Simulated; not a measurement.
**TiW3Se: one candidate of a structure search**

Where does this trial cell of TiW3Se go when cell and atoms are let free?

Method: DFT PBE, scalar-relativistic, plane waves, PAW.

## 1. Starting point

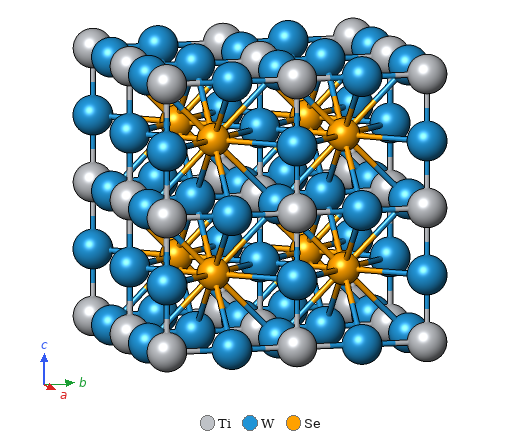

Start, viewed slightly off an axis; titanium light grey, tungsten blue, selenium orange. 2×2×2 cells are drawn. Atoms on the faces are drawn again on the opposite ones.

As a file:

```cif
data_structure
_symmetry_space_group_name_H-M 'Pm-3m'
_symmetry_Int_Tables_number 221
_cell_length_a 4.2452
_cell_length_b 4.2452
_cell_length_c 4.2452
_cell_angle_alpha 90.000
_cell_angle_beta 90.000
_cell_angle_gamma 90.000
_cell_volume 76.51
loop_
_atom_site_label
_atom_site_type_symbol
_atom_site_symmetry_multiplicity
_atom_site_Wyckoff_symbol
_atom_site_fract_x
_atom_site_fract_y
_atom_site_fract_z
_atom_site_occupancy
Ti1 Ti 1 a 0.00000 0.00000 0.00000 1
W1 W 3 d 0.00000 0.50000 0.00000 1
Se1 Se 1 b 0.50000 0.50000 0.50000 1
```

Recipe of the guess: species swapped into a database cell of CeAlO3 (Pm-3m, No. 221), with Se on the Ce sites, Ti on the Al sites and W on the O sites. Its size is a rough estimate.

## 2. A first look at the guess

Contents of input.yaml:

```yaml
crystal:
  lattice:
    - [4.24519254, 0.0, 0.0]
    - [0.0, 4.24519254, 0.0]
    - [0.0, 0.0, 4.24519254]
  atoms:
    - { symbol: Ti, position: [0.0, 0.0, 0.0], spin: 1.0 }
    - { symbol: W, position: [0.0, 0.5, 0.0] }
    - { symbol: W, position: [0.0, 0.0, 0.5] }
    - { symbol: W, position: [0.5, 0.0, 0.0] }
    - { symbol: Se, position: [0.5, 0.5, 0.5] }
basis:
  ecutwfc: 420
kpoints:
  mp_grid: { grid: [4, 4, 4] }
hamiltonian:
  xc: pbe
scf:
  occupations: { method: gaussian, width: 0.1 }
  lower_state_search: "off"
output:
  forces: true
  stress: true
  eigenvalues: true
  populations: true
magnetization:
  spin_polarized: true
```

The run is started by

```
> dft run input.yaml --threads 1 --pin off --max-ram 2560MiB --backend cpu --events-out ev --progress --plain --runs-dir out
```

Log, shortened:

```text
Warning: RAYON_NUM_THREADS=1 ignored (pool sized by the plan → 1); use --threads N
[...]
Pseudopotentials: kind: paw
Pseudopotential: Ti, paw, valence charge 12, recommended cutoff 420 eV (normal), Ti.paw
Pseudopotential: W, paw, valence charge 14, recommended cutoff 420 eV (normal), W.paw
Pseudopotential: Se, paw, valence charge 16, recommended cutoff 420 eV (normal), Se.paw
Functional definition: PBE
[...]
Crystal: 5 atoms, lattice volume = 76.505 Å³
Basis set: ecut = 420 eV, 1503 PW (Γ), exchange–correlation on 60×60×60 points (8 copies of the dense FFT grid, shifted against one another)
Bands: 43, of which v1, the nominal top of the filled ones, is band 35 counted from 1 (34 counted from 0)
Symmetry: 48 space group operations
Space group: Pm-3m (ITA 221), of the structure as read, at distance tolerance 4.2e-5 Å
Magnetic group: BNS 221.92 (UNI 1594), of the structure as read, at distance tolerance 4.2e-5 Å
k-points: 10 of 64
[...]
Starting moments: Σ|m| = 1 μB on 1 of 5 sites
[...]
SCF iter   1: F=—  HF=-39128.911451 eV  |F-HF|=—  |Δ(HF+E_count)|=         —  Δρ=1.70e-1 (↑1.30e-1 ↓1.70e-1)  dr2=1.43e2  dr2_m=3.19e-1  M=0.384 μB ∫|m|=0.408 μB  β_m=0.30  ethr=3.10e-3  ⟨swp⟩=5.3  Hψ=3078  notcnv=0
[...]
spin=Collinear: Kerker preconditioning applied to the charge; magnetization (m = ρ↑ − ρ↓) channel mixes plain (no charge-response kernel on spin).
[...]
spin-set hold released at iteration 7 (site moments contracting): the magnetisation degrees of freedom join the quasi-Newton model from the next iteration; the mixer history was flushed
[...]
WARN: the starting moments were not kept: the SCF closed with an absolute magnetisation of 8.6e-6 μB, where they sum to 1 μB in size (1 site). That is at most 0.1 of that sum. Measured as dr2_m measures the in/out step, that magnetisation stands 4.7e-12 eV from none, at or under the [...]
SCF converged after 15 iterations
Magnetization: -0.0000 μB (35.0000 up, 35.0000 down)
Absolute magnetization: 0.0000 μB (∫|ρ↑−ρ↓|, with the PAW one-centre terms)
Spin contamination: 0.0000 ħ² per cell (⟨S²⟩ above its minimum at these occupations)
Per-site moments (μB) at R_I (Å): [(-1.250117457343468e-6, 0.875570961375), (6.986697707079342e-7, 0.875570961375), (6.986697710833718e-7, 0.875570961375), (6.986697711768358e-7, 0.875570961375), (-9.535418642558158e-7, 1.2382443283965745)]
Free energy (F): -39109.914389 eV
[...]
E sigma→0 (E₀):  -39109.906974 eV
Entropy (-TS):   -0.014830 eV (-2.966 meV/atom)
Fermi energy:    20.514268 eV
[...]
--- Forces (eV/Å), atoms counted from 1 ---
  atom   1  Ti    -0.00000000     0.00000000     0.00000000
  atom   2  W      0.00000000     0.00000000     0.00000000
  atom   3  W      0.00000000    -0.00000000     0.00000000
  atom   4  W      0.00000000    -0.00000000     0.00000000
  atom   5  Se     0.00000000     0.00000000     0.00000000
[...]
--- Stress (GPa, compression-positive) ---
       54.003642      -0.000000       0.000000
        0.000000      54.003642       0.000000
        0.000000       0.000000      54.003642
  P = ⅓ Tr σ = 54.0036 GPa (540.036 kbar)
--- Band table (eV; the first three rows and the last of 20) ---
[...]
--- Löwdin populations: 5 sites ---
  site symbol       q [e]    m [muB]
     0     Ti     12.2811    -0.0000
     1      W     13.8027     0.0000
     2      W     13.8027     0.0000
     3      W     13.8027     0.0000
     4     Se     15.9309    -0.0000
  spilling = 0.005426 (of n_electrons = 70.000000)
```

Wall time 4.3 s (1 thread of Intel Xeon 6975P-C (Granite Rapids), shared host); peak memory 0.44 GiB.

Per atom:

```
atom  Löwdin electrons
 Ti1             12.28
  W2             13.80
  W3             13.80
  W4             13.80
 Se5             15.93
```

The Löwdin counts miss 0.38 of the 70 electrons, which the atomic orbitals do not span, so they are no charges.

Read-out: pressure 54.0 GPa, largest force 0.00 eV/Å, gap on this mesh none (metal). A guess like this is first relaxed loosely on the coarse mesh.

## 3. A loose first relaxation

input.yaml: that of step 2 with these lines changed.

```diff
@@ -27 +27,6 @@
   spin_polarized: true
+relax:
+  adjacent_minimum: "off"
+  f_tol: 0.04
+  max_steps: 70
+  cell: { stress_tol: 0.4 }
```

The run is started by

```
> dft run input.yaml --threads 1 --pin off --max-ram 2560MiB --backend cpu --events-out ev --progress --plain --runs-dir out
```

Log:

```text
Warning: RAYON_NUM_THREADS=1 ignored (pool sized by the plan → 1); use --threads N
Engine: dft, x86_64-unknown-linux-gnu
[... 5 set-up lines as earlier in the session ...]
  parameter kappa = 0.804
  parameter beta = 0.06672455060314922
  exchange = pbe_x(kappa = kappa, mu = beta*pi^2/3)
  correlation = pbe_c(beta = beta)
Crystal: 5 atoms, lattice volume = 76.505 Å³
Basis set: ecut = 420 eV, 1503 PW (Γ), exchange–correlation on 60×60×60 points (8 copies of the dense FFT grid, shifted against one another)
Bands: 43, of which v1, the nominal top of the filled ones, is band 35 counted from 1 (34 counted from 0)
[... 2 set-up lines as earlier in the session ...]
Magnetic group: BNS 221.92 (UNI 1594), of the structure as read, at distance tolerance 4.2e-5 Å
k-points: 10 of 64
Non-local potential: Ti, projectors of the file, l = 0: 3, l = 1: 2, l = 2: 3, l = 3: 1
Non-local potential: W, projectors of the file, l = 0: 3, l = 1: 2, l = 2: 2, l = 3: 1
Non-local potential: Se, projectors of the file, l = 0: 2, l = 1: 2, l = 2: 3, l = 3: 1
PAW form: soft (Blöchl's): semilocal exchange-correlation on the pseudo side does not see the compensation charge
PAW one-centre angular grid: Ti, 590 points (default); XC on 64 Gauss nodes
PAW one-centre angular grid: W, 590 points (default); XC on 64 Gauss nodes
PAW one-centre angular grid: Se, 590 points (default); XC on 64 Gauss nodes
Initial density: superposition of atomic densities (chi_scale 0.1, normalization cell, long waves kept (reshape's long-wave potential 0.00 eV rms))
Starting moments: Σ|m| = 1 μB on 1 of 5 sites
Initial wavefunctions: pseudopotential atomic-orbital guess
Functional: x = pbe(κ = 0.804, μ = 0.2195149727645171), c = pbe(β = 0.06672455060314922)
SCF iter   1: F=—  HF=-39128.911451 eV  |F-HF|=—  |Δ(HF+E_count)|=         —  Δρ=1.70e-1 (↑1.30e-1 ↓1.70e-1)  dr2=1.43e2  dr2_m=3.19e-1  M=0.384 μB ∫|m|=0.408 μB  β_m=0.30  ethr=3.10e-3  ⟨swp⟩=5.3  Hψ=3078  notcnv=0
preconditioner: auto → Kerker (q_TF=auto, 2.688 Å⁻¹)  [metal: Δε(μ)=0.076 eV  Ē_g=6.478 eV  σ=0.100 eV  W_gap=0.40  n_scr=26 (ndim 8)  ℏωp=22.5 eV  f_vac=0.000  D(μ)=4.53/eV (n_scr^D=32)]
spin=Collinear: Kerker preconditioning applied to the charge; magnetization (m = ρ↑ − ρ↓) channel mixes plain (no charge-response kernel on spin).
SCF iter   2: F=—  HF=-39113.705243 eV  |F-HF|=—  |Δ(HF+E_count)|=    1.52e1  Δρ=4.67e-2 (↑4.45e-2 ↓4.67e-2)  dr2=1.52e1  dr2_m=2.71e-1  M=0.134 μB ∫|m|=0.187 μB  β_m=0.30  ethr=3.10e-3  ⟨swp⟩=3.5  Hψ=2064  notcnv=0  defer=30
SCF iter   3: F=—  HF=-39111.605768 eV  |F-HF|=—  |Δ(HF+E_count)|=    2.10e0  Δρ=3.30e-2 (↑3.30e-2 ↓2.95e-2)  dr2=6.22e0  dr2_m=1.41e-1  M=0.180 μB ∫|m|=0.199 μB  β_m=0.30  ethr=3.10e-3  ⟨swp⟩=2.8  Hψ=1402  notcnv=0  defer=30
SCF iter   4: F=—  HF=-39109.930318 eV  |F-HF|=—  |Δ(HF+E_count)|=    1.68e0  Δρ=1.65e-2 (↑1.65e-2 ↓1.13e-2)  dr2=1.70e-1  dr2_m=9.34e-2  M=0.060 μB ∫|m|=0.116 μB  β_m=0.30  ethr=3.10e-3  ⟨swp⟩=3.0  Hψ=1700  notcnv=0  defer=30
SCF iter   5: F=—  HF=-39109.914473 eV  |F-HF|=—  |Δ(HF+E_count)|=   1.58e-2  Δρ=1.16e-2 (↑1.16e-2 ↓8.94e-3)  dr2=6.09e-2  dr2_m=5.29e-2  M=0.043 μB ∫|m|=0.090 μB  β_m=0.30  ethr=2.43e-4  ⟨swp⟩=2.5  Hψ=1762  notcnv=0  defer=33
SCF iter   6: F=—  HF=-39109.906034 eV  |F-HF|=—  |Δ(HF+E_count)|=   8.44e-3  Δρ=7.28e-3 (↑5.92e-3 ↓7.28e-3)  dr2=4.46e-3  dr2_m=2.96e-2  M=0.034 μB ∫|m|=0.071 μB  β_m=0.30  ethr=8.71e-5  ⟨swp⟩=2.0  Hψ=1576  notcnv=0  defer=33
SCF iter   7: F=—  HF=-39109.908970 eV  |F-HF|=—  |Δ(HF+E_count)|=   2.94e-3  Δρ=5.30e-3 (↑4.60e-3 ↓5.30e-3)  dr2=1.97e-3  dr2_m=1.68e-2  M=0.026 μB ∫|m|=0.056 μB  β_m=0.30  ethr=6.37e-6  ⟨swp⟩=2.0  Hψ=1460  notcnv=0  defer=33
Mixer restart at iter 7: flushing history
spin-set hold released at iteration 7 (site moments contracting): the magnetisation degrees of freedom join the quasi-Newton model from the next iteration; the mixer history was flushed
SCF iter   8: F=—  HF=-39109.911410 eV  |F-HF|=—  |Δ(HF+E_count)|=   2.44e-3  Δρ=4.00e-3 (↑3.48e-3 ↓4.00e-3)  dr2=1.12e-3  dr2_m=9.57e-3  M=0.020 μB ∫|m|=0.044 μB  β_m=0.65  ethr=2.81e-6  ⟨swp⟩=2.0  Hψ=1356  notcnv=0  defer=33
SCF iter   9: F=—  HF=-39109.914756 eV  |F-HF|=—  |Δ(HF+E_count)|=   3.35e-3  Δρ=2.54e-4 (↑2.54e-4 ↓1.80e-4)  dr2=8.04e-5  dr2_m=2.36e-5  M=0.001 μB ∫|m|=0.005 μB  β_m=0.63  ethr=1.60e-6  ⟨swp⟩=2.6  Hψ=1593  notcnv=0  defer=33
SCF iter  10: F=—  HF=-39109.914385 eV  |F-HF|=—  |Δ(HF+E_count)|=   3.72e-4  Δρ=1.05e-4 (↑1.05e-4 ↓7.93e-5)  dr2=1.62e-5  dr2_m=3.52e-6  M=0.001 μB ∫|m|=0.003 μB  β_m=0.79  ethr=1.15e-7  ⟨swp⟩=2.0  Hψ=1452  notcnv=0  defer=33
SCF iter  11: F=—  HF=-39109.914389 eV  |F-HF|=—  |Δ(HF+E_count)|=   4.02e-6  Δρ=3.13e-5 (↑3.13e-5 ↓2.62e-5)  dr2=2.20e-6  dr2_m=1.69e-7  M=0.000 μB ∫|m|=0.001 μB  β_m=0.90  ethr=2.31e-8  ⟨swp⟩=2.0  Hψ=1106  notcnv=0  defer=33
SCF iter  12: F=—  HF=-39109.914389 eV  |F-HF|=—  |Δ(HF+E_count)|=   1.65e-7  Δρ=1.69e-5 (↑1.69e-5 ↓1.57e-5)  dr2=1.15e-6  dr2_m=1.59e-9  M=0.000 μB ∫|m|=0.000 μB  β_m=0.78  ethr=3.14e-9  ⟨swp⟩=2.0  Hψ=1346  notcnv=0  defer=33
iter 13 did not close the SCF: its close was put off for a magnetic moment that had not settled (scf_convergence_deferred on its scf_iter line)
SCF iter  13: F=-39109.914388 eV  HF=-39109.914389 eV  |F-HF|=1.72e-8  |Δ(HF+E_count)|=   1.81e-7  Δρ=4.35e-6 (↑3.97e-6 ↓4.35e-6)  dr2=5.49e-8  dr2_m=2.73e-9  M=0.000 μB ∫|m|=0.000 μB  β_m=0.89  ethr=1.43e-10  ⟨swp⟩=9.4  Hψ=3707  notcnv=0
iter 14 did not close the SCF: its close was put off for a magnetic moment that had not settled (scf_convergence_deferred on its scf_iter line)
SCF iter  14: F=-39109.914389 eV  HF=-39109.914389 eV  |F-HF|=1.16e-9  |Δ(HF+E_count)|=   8.22e-9  Δρ=1.19e-6 (↑1.19e-6 ↓7.95e-7)  dr2=2.21e-9  dr2_m=3.95e-10  M=-0.000 μB ∫|m|=0.000 μB  β_m=0.95  ethr=7.84e-11  ⟨swp⟩=1.9  Hψ=2497  notcnv=0
SCF iter  15: F=-39109.914389 eV  HF=-39109.914389 eV  |F-HF|=3.64e-11  |Δ(HF+E_count)|=  2.26e-10  Δρ=2.77e-7 (↑1.83e-7 ↓2.77e-7)  dr2=1.10e-10  dr2_m=1.85e-11  M=-0.000 μB ∫|m|=0.000 μB  ethr=3.15e-12  ⟨swp⟩=1.7  Hψ=2099  notcnv=0
WARN: the starting moments were not kept: the SCF closed with an absolute magnetisation of 8.6e-6 μB, where they sum to 1 μB in size (1 site). That is at most 0.1 of that sum. Measured as dr2_m measures the in/out step, that magnetisation stands 4.7e-12 eV from none, at or under the dr2_threshold of 1.0e-7 eV: it is no larger than a step whose dr2_m would equal this threshold. The system may hold no moment; this SCF shows only that its start led to no more than that. To try another start: raise the starting moments (crystal.atoms[].spin, magnetization.per_species, magnetization.initial_magnetization, or on a non-collinear deck that types none of these the spinor_matrix: blocks that start its atoms; where the total moment is fixed, keep their sum and leave initial_magnetization as it is; typed ones take the place of any that the run laid by itself, positive ones on a crystal's lanthanoids without a Hubbard term where scf.initial_density.shell_occupations: [] is typed) or, if the notice of its spin-set hold's release reads "site moments contracting" or "site moments show no strong build", lengthen the hold (scf.mixing.spin_hold: { on: { confirm: 4 } }). Each may lead to a state that holds a moment. A second SCF, from the converged charge density, with the starting moments and any scf.initial_density.shell_occupations laid on it anew, would have followed, and was not run: the deck does not ask for one (magnetization.retry_lost_moments is false, the default). To let it run, set magnetization.retry_lost_moments: true and run the deck again, where that key's refused combinations let it; where memory then withholds it, that run's warning says so.
SCF 1 converged in 15 iterations: F = -39109.914389 eV  dr2 = 1.10e-10
relax step   1: F+E_penalty+E_count = -39109.91438851 eV  Δ(F+E_penalty+E_count) = +0.000e0 eV  max|allowed force component| = 1.538e-29 eV/Å  Δτ_max = 0.0000 Å  P = +54.004 GPa  Ω = 76.505 Å³  (15 SCF iters, dr2 threshold 1.00e-7 eV, accepted)
[... 22 lines left out ...]
relax step   2: F+E_penalty+E_count = -39112.37317414 eV  Δ(F+E_penalty+E_count) = -2.459e0 eV  max|allowed force component| = 4.450e-30 eV/Å  Δτ_max = 0.0000 Å  P = +17.358 GPa  Ω = 88.249 Å³  energy of the carried Pulay correction = -5.737e-3 eV  (11 SCF iters, dr2 threshold 5.00e-7 eV, accepted)
[... 21 lines left out ...]
relax step   3: F+E_penalty+E_count = -39112.82855464 eV  Δ(F+E_penalty+E_count) = -4.554e-1 eV  max|allowed force component| = 1.801e-29 eV/Å  Δτ_max = 0.0000 Å  P = +4.669 GPa  Ω = 95.151 Å³  energy of the carried Pulay correction = -8.746e-3 eV  (10 SCF iters, dr2 threshold 5.00e-7 eV, accepted)
[... 19 lines left out ...]
relax step   4: F+E_penalty+E_count = -39112.87246383 eV  Δ(F+E_penalty+E_count) = -4.391e-2 eV  max|allowed force component| = 8.165e-30 eV/Å  Δτ_max = 0.0000 Å  P = -0.678 GPa  Ω = 98.960 Å³  energy of the carried Pulay correction = -1.031e-2 eV  (10 SCF iters, dr2 threshold 5.00e-7 eV, accepted)
[... 14 lines left out ...]
relax step   5: F+E_penalty+E_count = -39112.87378897 eV  Δ(F+E_penalty+E_count) = -1.325e-3 eV  max|allowed force component| = 9.098e-30 eV/Å  Δτ_max = 0.0000 Å  P = +0.003 GPa  Ω = 98.433 Å³  energy of the carried Pulay correction = -1.009e-2 eV  (7 SCF iters, dr2 threshold 5.00e-7 eV, accepted)
[... 13 lines left out ...]
relax step   6: F+E_penalty+E_count = -39112.88551232 eV  Δ(F+E_penalty+E_count) = -1.172e-2 eV  max|allowed force component| = 5.206e-30 eV/Å  Δτ_max = 0.0000 Å  P = +0.154 GPa  Ω = 98.433 Å³  stress off target by 1.54e-1 GPa  SCF on the basis re-selected at this cell (its energy is not comparable with the rows above)  (6 SCF iters)
basis re-selected at this cell: Δ(F+E_penalty+E_count) = -1.172e-2 eV, ΔP = +0.151 GPa vs the last step (what re-selecting the basis moved, of the pressure what is left beyond the Pulay correction that the steps carried, after the strain that the cell walked since its last selection, with what the two solves' SCF thresholds leave and, on support functions, any second-order correction that the steps lacked; it is no measure of the basis error at this ecutwfc). The dense FFT grid was sized anew with the basis: this SCF ran on 32×32×32 points, the steps before it on 30×30×30, so part of this shift can come from that change (see relax.cell in the input reference). This SCF's stress stands 1.54e-1 GPa from its target on what of the cell is left free (relax.cell.stress_tol is 4.00e-1 GPa) and its largest allowed force component is 5.21e-30 eV/Å (relax.f_tol is 4.00e-2 eV/Å): within both
SCF converged after 6 iterations
Magnetization: 0.0000 μB (35.0000 up, 35.0000 down)
Absolute magnetization: 0.0000 μB (∫|ρ↑−ρ↓|, with the PAW one-centre terms)
Spin contamination: 0.0000 ħ² per cell (⟨S²⟩ above its minimum at these occupations)
Per-site moments (μB) at R_I (Å): [(6.949041271376343e-10, 0.9523024931714937), (7.687987687030435e-7, 0.9523024931714937), (7.687987690058783e-7, 0.9523024931714937), (7.687987690379814e-7, 0.9523024931714937), (-2.7638495186681768e-8, 1.3467591013248381)]
Free energy (F): -39112.885512 eV
Harris-Foulkes:  -39112.885512 eV  (|F-HF|=1.22e-9)
Internal energy: -39112.858180 eV  (E = F + TS)
E sigma→0 (E₀):  -39112.871846 eV
Entropy (-TS):   -0.027333 eV (-5.467 meV/atom)
Fermi energy:    15.047855 eV
--- Per-component energies (eV) ---
  E_band       = -969.544669
  E_kinetic    = 1739.351970
  E_local      = -5810.219477  (includes V_loc(G=0)·N_el)
  E_nonlocal   = -570.941612
  E_hartree    = 2469.273231
  E_xc         = -995.181190
  E_vxc        = -927.169828  (∫ρ·V_xc dr)
  E_paw        = -28653.904308  (= ΣΔE_a)
  E_vpaw       = -339.111301  (= ΣTr[D̂ρ^β])
  E_aug_tail   = -0.000650  (compensation charges beyond the density's cutoff)
  E_ewald      = -7291.236144
  E_smearing   = -0.027333  (= −TS)
  E_closure    = -0.000000  (closes the sum)
  Σ components = -39112.885512   (vs F -39112.885512, Δ=0.00e0)
--- Forces (eV/Å), atoms counted from 1 ---
  atom   1  Ti     0.00000000     0.00000000     0.00000000
  atom   2  W     -0.00000000    -0.00000000     0.00000000
  atom   3  W      0.00000000    -0.00000000    -0.00000000
  atom   4  W      0.00000000     0.00000000     0.00000000
  atom   5  Se     0.00000000     0.00000000     0.00000000
  max |Σ_I F_I| component: 5.52e-30 eV/Å
--- Stress (GPa, compression-positive) ---
        0.153701      -0.000000      -0.000000
       -0.000000       0.153701       0.000000
       -0.000000       0.000000       0.153701
  P = ⅓ Tr σ = 0.1537 GPa (1.537 kbar)
--- Band table (eV; the first three rows and the last of 20) ---
  k-point 0 ↑: bands = ["-59.1594", "-59.1388", "-59.1388", "-40.3066", "-33.8240", "-33.8240", "-33.8240", "-33.8239", "-33.8239", "-23.7359", "-23.7359", "-23.7359", "-23.3641", "-23.3641", "-23.3641", "-23.3400", "-23.3400", "-23.3400", "-16.4775", "-16.4775", "-16.4775", "1.3794", "9.6656", "10.7036", "10.7036", "10.7036", "11.7188", "11.7188", "11.8552", "11.8552", "11.8552", "12.6616", "12.6616", "13.4602", "15.2382", "15.2382", "15.2382", "17.5057", "17.6470", "17.6470", "17.6470", "18.9759", "18.9759"]
[... 3 lines left out ...]
--- Relaxed structure (5 steps of the walk, 5 accepted, 1 SCFs on fresh bases) ---
  F+E_penalty+E_count = -39112.88551232 eV   max|allowed force component| = 5.206e-30 eV/Å   (the final SCF, on the basis selected at the relaxed cell)
  cell:  # Å, volume = 98.4335 Å³
    - [4.617224209316333, 6.648470662186771e-33, -4.076551715619649e-33]
    - [6.648470662186771e-33, 4.617224209316333, 0.0]
    - [-3.819761056368017e-33, 0.0, 4.617224209316333]
  atoms:
    - { symbol: Ti, position: [-1.1341829176094474e-36, 1.181440538453677e-38, 1.4177286470349657e-37] }
    - { symbol: W, position: [3.355291131365219e-36, 0.5, 6.1434908039012795e-37] }
    - { symbol: W, position: [3.355291131350337e-36, 2.481025132282823e-37, 0.5] }
    - { symbol: W, position: [0.5, 6.616067019742739e-37, -5.670914588235578e-37] }
    - { symbol: Se, position: [0.5, 0.5, 0.5] }
--- Löwdin populations: 5 sites ---
  site symbol       q [e]    m [muB]
     0     Ti     12.1737     0.0000
     1      W     13.7792     0.0000
     2      W     13.7792     0.0000
     3      W     13.7792     0.0000
     4     Se     16.0773    -0.0000
  spilling = 0.005875 (of n_electrons = 70.000000)
```

Run time: 22 s. Hardware: 1 thread of Intel Xeon 6975P-C (Granite Rapids), shared host; peak memory 0.48 GiB.

Relaxation path:

```
step  energy from step 1 (eV/cell)  largest force component (eV/Å)  pressure (GPa)  volume (Å³)
   1                        0.0000                          0.0000           54.00        76.51
   2                       -2.4588                          0.0000           17.36        88.25
   3                       -2.9142                          0.0000            4.67        95.15
   4                       -2.9581                          0.0000           -0.68        98.96
   5                       -2.9594                          0.0000            0.00        98.43
   6                       -2.9711                          0.0000            0.15        98.43
```

Step 1 is the start. Step 6 repeats the geometry before it on a plane-wave basis chosen anew for that cell, so its energy need not be comparable with the rows above.

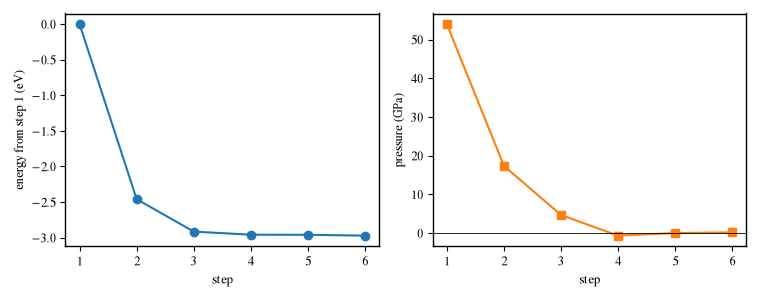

Energy and pressure along the relaxation.

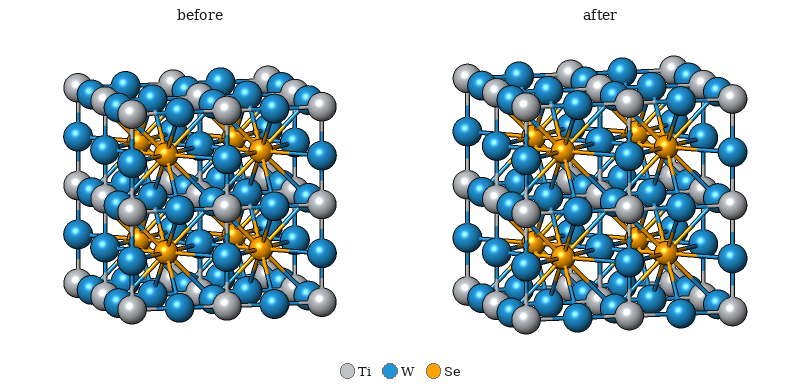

The structure before (left) and after (right) the relaxation, drawn at the same scale.

|  | before | after | change |
| --- | --- | --- | --- |
| a (Å) | 4.245 | 4.617 | +8.8 % |
| b (Å) | 4.245 | 4.617 | +8.8 % |
| c (Å) | 4.245 | 4.617 | +8.8 % |
| volume (Å³/atom) | 15.30 | 19.69 | +28.7 % |
| shortest distance (Å) | 2.123 | 2.309 | +8.8 % |
| space group (0.01 Å) | Pm-3m | Pm-3m | same |

Forces and stress were held to the start's 48 operations: a distortion of lower symmetry was not tested.

Site by site:

```
atom  Löwdin electrons
 Ti1             12.17
  W2             13.78
  W3             13.78
  W4             13.78
 Se5             16.08
```

The Löwdin counts miss 0.41 of the 70 electrons, which the atomic orbitals do not span, so they are no charges.

[end of part 1 of 2]
